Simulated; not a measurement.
# Atomic motion in the optical modes of LiLuO₂

LiLuO₂, trigonal, space group R3̄m (No. 166), a = 3.250 Å and c = 14.897 Å. Drawn is one of the zone-centre modes. The arrows give direction and relative size of each atom's displacement. Modes computed with PBEsol by linear response (a plane-wave cutoff of 420 eV and 9 × 9 × 9 k-points), at the computed lattice constants.

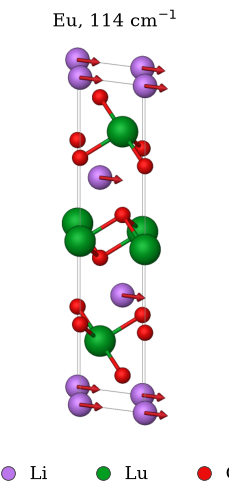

The Eu mode at 114 cm⁻¹ is twofold, so the motion can also point elsewhere; in it Li has 96 % of the kinetic energy. For polar vibrations these are the transverse frequencies; the longitudinal partner, which the crystal's own electric field lifts, lies higher.

The structure is taken as given: this run doesn't tell whether it is the form that the compound takes at room conditions.

Run time: 3 min on 2 threads of Arm Neoverse V2, shared host (DFPT phonons, PBEsol, LiLuO2, 4 atoms, k-mesh 9×9×9, cutoff 420 eV).
